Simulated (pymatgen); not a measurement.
# Diffraction lines of SrPtAs

SrPtAs in the hexagonal space group P6₃/mmc, with a = 4.258 Å and c = 9.063 Å (computed by DFT). What is shown is a simulation from the crystal structure: neutrons of 1.5402 Å, from 0° to 95°, kinematic theory, the atoms at rest. Lines under 0.5 % of the strongest are left out.

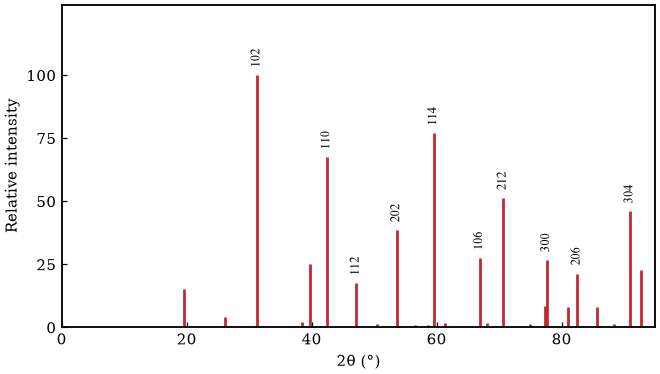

The highest line, (102), stands at 2θ = 31.24° (d = 2.860 Å). The next strongest, (114) at 59.52°, reaches 77 % of it. (102) gathers 12 equivalent planes, which helps it to its height in a powder. The first line, (002) at 19.57°, comes from the widest-spaced planes that reflect noticeably, 4.532 Å apart. The lines (002), (004) and (008) are orders of reflection by the same planes, stacked along the long c axis.

The nine strongest lines:

```
2θ (°)  d (Å)  hkl  planes  relative intensity
 31.24  2.860  102      12                 100
 39.74  2.266  004       2                  25
 42.42  2.129  110       6                  67
 53.61  1.708  202      12                  38
 59.52  1.552  114      12                  77
 66.86  1.398  106      12                  28
 70.64  1.332  212      24                  51
 77.60  1.229  300       6                  27
 90.93  1.080  304      12                  46
```

The run (pymatgen, neutron powder pattern, SrAsPt) took 1.5 s on 1 thread of Arm Neoverse V1, shared host.
